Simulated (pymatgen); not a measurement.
# SrZn₂N₂ in two crystal structures

SrZn₂N₂ is shown here in two structures: tetragonal I4/mcm with a = 6.626 Å and c = 7.498 Å, and monoclinic C2/m with a = 6.401 Å, b = 10.406 Å, c = 6.324 Å and β = 90.0°; both cells were computed by DFT. Both X-ray powder patterns were calculated from the crystal structure from 1° to 35° for Cu Kα radiation (1.5418 Å) (kinematic theory, neutral, spherical atoms, the atoms at rest). Lines under 2 % of the strongest are left out.

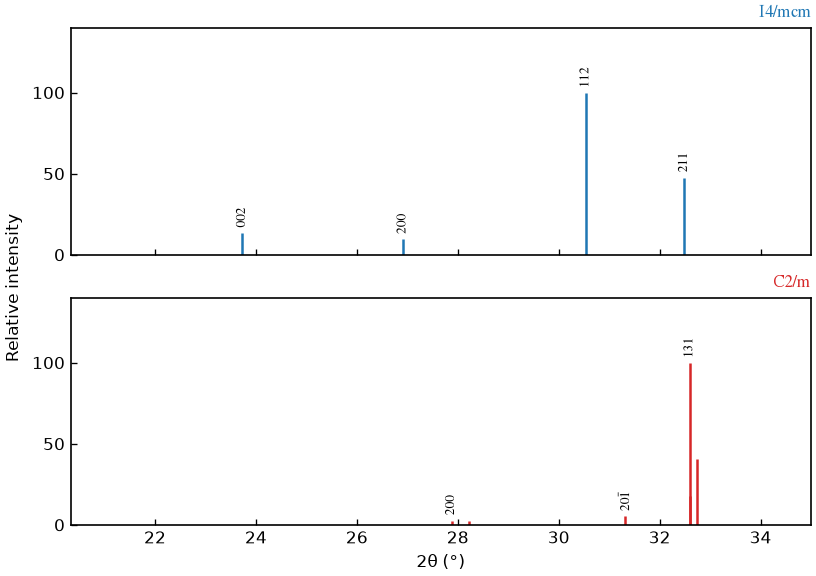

A line at 30.54° (100 %) points to I4/mcm: C2/m has none within 0.6° of it. The I4/mcm form takes 16.5 Å³ an atom, the C2/m form 14.0 Å³. The simulation doesn't tell which of the two is stable.

What the underlying runs cost (pymatgen, X-ray powder pattern, SrZn2N2): 2 runs, 1.2 s each, on 1 thread of Arm Neoverse V2, shared host.
